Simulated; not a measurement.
**LiMgH (singlet): correlated methods under varied settings**

Aim: run LiMgH (singlet) at one geometry under a spread of methods and options, and see what each costs and gives.

Computed with an electronic-structure code, Gaussian basis. Level: the settings change from run to run.

29 further runs of the same task are left out: 12 for a known fault of the program, 8 that didn't finish, 9 set aside as unsound or not needed. Runs told in other sessions of the task aren't counted.

### 1 What is computed

The geometry is a PBE0/def2-TZVP stationary point (not a proven minimum).

3 atoms, charge 0, spin multiplicity 1.

Atoms are counted from 1 here; the program's logs count them from 0.

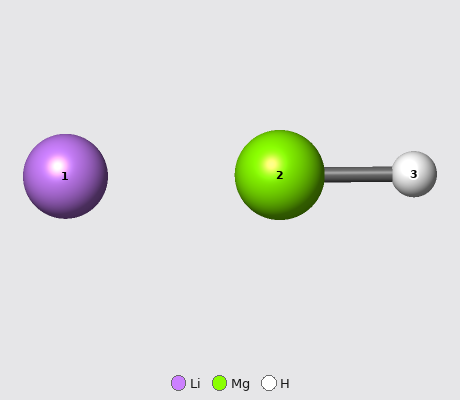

The structure; lithium purple, magnesium green, hydrogen white; atoms are numbered from 1 in the order of the file.

### 2 HF/pcseg-2

in.yaml reads:

```yaml
crystal:
  periodic: [false, false, false]
  atoms:
    - {symbol: Li, position_ang: [0.000000, 0.000000, 2.442033]}
    - {symbol: Mg, position_ang: [0.000000, 0.000000, -0.347867]}
    - {symbol: H, position_ang: [0.000000, 0.000000, -2.094167]}
basis:
  gaussian: {orbitals: pcseg-2}
magnetization: {spin_polarized: true, initial_magnetization: 0}
hamiltonian: {xc: hf}
accuracy: high
output: {orbitals: {seedname: orbitals}}
```

Launch:

```console
$ dft run in.yaml --threads 1 --pin off --events-out ev --progress --plain --max-ram 2393MiB
```

What it wrote:

```text
Functional definition: HF
  name "HF"
  cite "Fock, Z. Phys. 61, 126 (1930) doi:10.1007/BF01340294"
  parent pbe
  exchange = exact_x
  correlation = 0
795 factors; integrals over basis functions are off by at most 3.6e-9 eV
mean field evaluation 1: about -5648.5608 eV, gradient 5.3e0 eV
mean field evaluation 2: about -5648.5803 eV, gradient 5.4e0 eV
mean field evaluation 4: about -5649.1374 eV, gradient 3.4e-1 eV
mean field evaluation 8: about -5649.1405 eV, gradient 2.1e-4 eV
mean field evaluation 16: about -5648.9752 eV, gradient 9.9e-1 eV
mean field evaluation 32: about -5648.3308 eV, gradient 3.6e0 eV
mean field -5649.14049573 eV, -207.6020840932 hartree, gradient 1.5e-8 eV, S^2 0.000000; 0 other end points of the search recorded, 0 dependent functions left out
reference -5649.14049573 eV, -207.6020840932 hartree; 8, 8 occupied and 40, 40 virtual orbitals, 795 factors
Total energy: -5649.14049573 eV, -207.6020840932 hartree
```

It took 0.51 s on 1 thread of AMD EPYC 7B13, shared host.

From the report: ⟨S²⟩ of the determinant 0.000 (pure singlet: 0.00).

### 3 CCSDT(Q) on RHF/aug-cc-pVDZ

in.yaml reads:

```yaml
crystal:
  periodic: [false, false, false]
  atoms:
    - {symbol: Li, position_ang: [0.000000, 0.000000, 2.442033]}
    - {symbol: Mg, position_ang: [0.000000, 0.000000, -0.347867]}
    - {symbol: H, position_ang: [0.000000, 0.000000, -2.094167]}
basis:
  gaussian: {orbitals: aug-cc-pVDZ, point_charges: [{charge: -0.50, position_ang: [4.693, 0.933, -0.018]}]}
magnetization: {spin_polarized: false}
correlation: {method: ccsdt_q, electrons: outside_noble_gas}
```

Launched as before.

What it wrote, cut to the lines that bear on the results:

```text
Functional definition: HF
  name "HF"
  cite "Fock, Z. Phys. 61, 126 (1930) doi:10.1007/BF01340294"
  parent pbe
[...]
953 factors; integrals over basis functions are off by at most 2.0e-7 eV
[...]
mean field -5649.28366610 eV, -207.6073455073 hartree, gradient 7.0e-6 eV, S^2 0.000000; 0 other end points of the search recorded, 0 dependent functions left out; unrestricted orbitals would lower it
[...]
6 core orbitals not correlated: weight in the atoms' cores, before any rotation towards them, 1.000 or more for the frozen orbitals, at most 0.000 for the correlated occupied ones
reference -5649.28366610 eV, -207.6073455073 hartree; 2, 2 occupied and 51, 51 virtual orbitals, 953 factors
second order -1.29895971 eV of doubles, -0.00000000 eV of singles
cycle   1  -1.63583279 eV  change   -3.4e-1 eV  update   7.2e-2
[...]
cycle  16  -1.86577647 eV  change    6.9e-8 eV  update   3.4e-7
perturbative correction -0.00081908 eV, -0.0000301007 hartree
Total energy: -5651.15026166 eV, -207.6759416288 hartree
```

Run time: 5.5 s. Hardware: 1 thread of AMD EPYC 7B13, shared host.

From the report: correlation -1.8666 eV; T1 0.011; largest double amplitude 0.05.

### 4 HF/def2-SVP

in.yaml reads:

```yaml
crystal:
  periodic: [false, false, false]
  atoms:
    - {symbol: Li, position_ang: [0.000000, 0.000000, 2.442033]}
    - {symbol: Mg, position_ang: [0.000000, 0.000000, -0.347867]}
    - {symbol: H, position_ang: [0.000000, 0.000000, -2.094167]}
basis:
  gaussian: {orbitals: def2-SVP}
magnetization: {spin_polarized: true, initial_magnetization: 0}
hamiltonian: {xc: hf}
scf: {lower_state_search: light}
output: {orbitals: {seedname: orbitals}}
```

Same command.

What it wrote:

```text
Functional definition: HF
  name "HF"
  cite "Fock, Z. Phys. 61, 126 (1930) doi:10.1007/BF01340294"
  parent pbe
  exchange = exact_x
  correlation = 0
324 factors; integrals over basis functions are off by at most 6.3e-4 eV
mean field evaluation 1: about -5646.5449 eV, gradient 5.1e0 eV
mean field evaluation 2: about -5646.5572 eV, gradient 5.1e0 eV
mean field evaluation 4: about -5647.0976 eV, gradient 2.9e-1 eV
mean field evaluation 8: about -5647.0997 eV, gradient 3.5e-6 eV
mean field evaluation 16: about -5647.0957 eV, gradient 7.2e-2 eV
mean field evaluation 32: about -5643.0532 eV, gradient 6.4e0 eV
mean field evaluation 64: about -5647.0997 eV, gradient 6.6e-6 eV
mean field -5647.09974955 eV, -207.5270880544 hartree, gradient 6.6e-6 eV, S^2 0.000000; 1 other end points of the search recorded, 0 dependent functions left out
reference -5647.09974955 eV, -207.5270880544 hartree; 8, 8 occupied and 24, 24 virtual orbitals, 324 factors
Total energy: -5647.09974955 eV, -207.5270880544 hartree
```

It took 0.21 s on 1 thread of AMD EPYC 7B13, shared host.

From the report: ⟨S²⟩ of the determinant 0.000 (pure singlet: 0.00).

### 5 BCCD/6-31G*

in.yaml reads:

```yaml
crystal:
  periodic: [false, false, false]
  atoms:
    - {symbol: Li, position_ang: [0.000000, 0.000000, 2.442033]}
    - {symbol: Mg, position_ang: [0.000000, 0.000000, -0.347867]}
    - {symbol: H, position_ang: [0.000000, 0.000000, -2.094167]}
basis:
  gaussian: {orbitals: "6-31G*"}
magnetization: {spin_polarized: true, initial_magnetization: 0}
hamiltonian: {xc: {name: B3LYP}}
correlation: {method: bccd, electrons: all}
scf: {lower_state_search: off}
output: {forces: true}
```

Same command.

What it wrote, cut to the lines that bear on the results:

```text
Functional definition: B3LYP
  name "B3LYP"
  cite "Stephens, Devlin, Chabalowski & Frisch, J. Phys. Chem. 98, 11623 (1994) doi:10.1021/j100096a001"
  cite "Becke, Phys. Rev. A 38, 3098 (1988) doi:10.1103/PhysRevA.38.3098"
  cite "Lee, Yang & Parr, Phys. Rev. B 37, 785 (1988) doi:10.1103/PhysRevB.37.785"
  cite "Vosko, Wilk & Nusair, Can. J. Phys. 58, 1200 (1980) doi:10.1139/p80-159"
[...]
310 factors; integrals over basis functions are off by at most 7.2e-4 eV
[...]
mean field -5664.69852580 eV, -208.1738311525 hartree, gradient 9.9e-6 eV, S^2 0.000000; 0 other end points of the search recorded, 0 dependent functions left out
reference -5648.67514038 eV, -207.5849825995 hartree; 8, 8 occupied and 28, 28 virtual orbitals, 310 factors
second order -1.31872783 eV of doubles, -0.13279272 eV of singles
cycle   1  -1.69406065 eV  change   -2.4e-1 eV  update   6.6e-2
[...]
cycle  14  -1.86688238 eV  change   -3.6e-7 eV  update   3.2e-7
[...]
Total energy: -5650.54202276 eV, -207.6535892614 hartree
Atom 0 at     0.000000     0.000000     2.442033 Å, force     0.000000    -0.000000    -0.051995 eV/Å
Atom 1 at     0.000000     0.000000    -0.347867 Å, force    -0.000000    -0.000000     0.244990 eV/Å
Atom 2 at     0.000000     0.000000    -2.094167 Å, force    -0.000000     0.000000    -0.192995 eV/Å
Dipole moment:    -0.000000     0.000000     1.166255 e Å
Checks for a lower state left out: starts, cluster_reference, orbital_swaps, neighbouring_geometries, increment
```

It took 3.6 s on 1 thread of AMD EPYC 7B13, shared host.

From the report: ⟨S²⟩ of the determinant 0.000 (pure singlet: 0.00); correlation -1.8669 eV; largest double amplitude 0.09.

### 6 BCCD(T) on UHF/cc-pVDZ

in.yaml reads:

```yaml
crystal:
  periodic: [false, false, false]
  atoms:
    - {symbol: Li, position_ang: [0.000000, 0.000000, 2.442033]}
    - {symbol: Mg, position_ang: [0.000000, 0.000000, -0.347867]}
    - {symbol: H, position_ang: [0.000000, 0.000000, -2.094167]}
basis:
  gaussian: {orbitals: cc-pVDZ}
magnetization: {spin_polarized: true, initial_magnetization: 0}
correlation: {method: bccd_t, electrons: valence}
output: {forces: true}
```

The command is unchanged.

What it wrote, cut to the lines that bear on the results:

```text
Functional definition: HF
  name "HF"
  cite "Fock, Z. Phys. 61, 126 (1930) doi:10.1007/BF01340294"
  parent pbe
[...]
336 factors; integrals over basis functions are off by at most 1.0e-3 eV
[...]
mean field -5649.23386038 eV, -207.6055151808 hartree, gradient 2.4e-6 eV, S^2 0.000000; 7 other end points of the search recorded, 0 dependent functions left out
determinant -5649.23386038 eV, -207.6055151808 hartree, with singles and doubles -5651.11116945 eV, -207.6745050164 hartree
determinant -5647.45021481 eV, -207.5399674151 hartree, with singles and doubles -5648.88502051 eV, -207.5926955520 hartree
determinant -5647.23244132 eV, -207.5319643870 hartree, with singles and doubles -5649.07409799 eV, -207.5996440214 hartree
1 core orbitals not correlated: weight in the atoms' cores, before any rotation towards them, 1.000 or more for the frozen orbitals, at most 0.000 for the correlated occupied ones
reference -5649.23386038 eV, -207.6055151808 hartree; 7, 7 occupied and 29, 29 virtual orbitals, 336 factors
second order -1.34656550 eV of doubles, -0.00000000 eV of singles
cycle   1  -1.85465695 eV  change   -4.5e-2 eV  update   2.0e-2
[...]
cycle   5  -1.86071951 eV  change   1.3e-10 eV  update   2.6e-9
perturbative correction -0.02671099 eV, -0.0009816108 hartree
[...]
Total energy: -5651.12129088 eV, -207.6748769724 hartree
Atom 0 at     0.000000     0.000000     2.442033 Å, force     0.000000    -0.000000    -0.033035 eV/Å
Atom 1 at     0.000000     0.000000    -0.347867 Å, force     0.000000    -0.000000     0.031301 eV/Å
Atom 2 at     0.000000     0.000000    -2.094167 Å, force     0.000000    -0.000000     0.001734 eV/Å
Dipole moment:    -0.000000     0.000000     1.192681 e Å
```

Wall time 6.5 s (1 thread of AMD EPYC 7B13, shared host).

From the report: ⟨S²⟩ of the determinant 0.000 (pure singlet: 0.00); correlation -1.8874 eV; largest double amplitude 0.07.

### 7 All runs side by side

| level | correlated | functions | energy (eV) | time |
| --- | --- | --- | --- | --- |
| HF/pcseg-2 |  | 48 | -5649.1405 | 0.51 s |
| CCSDT(Q) on RHF/aug-cc-pVDZ (beside a point charge) | outside noble gas | 59 | -5651.1503 | 5.5 s |
| HF/def2-SVP |  | 32 | -5647.0997 | 0.21 s |
| BCCD/6-31G* (on B3LYP orbitals) | all | 36 | -5650.5420 | 3.6 s |
| BCCD(T) on UHF/cc-pVDZ | valence | 37 | -5651.1213 | 6.5 s |

### 8 Outcome

```
quantity                          value
    runs                              5
quickest            HF/def2-SVP, 0.21 s
 slowest  BCCD(T) on UHF/cc-pVDZ, 6.5 s
```

**Reading.** Total energies in different bases, with other cores or another treatment of relativity can't be set against each other. BCCD(T) on UHF/cc-pVDZ took 31 times as long as HF/def2-SVP; the jobs differ in more than the method.
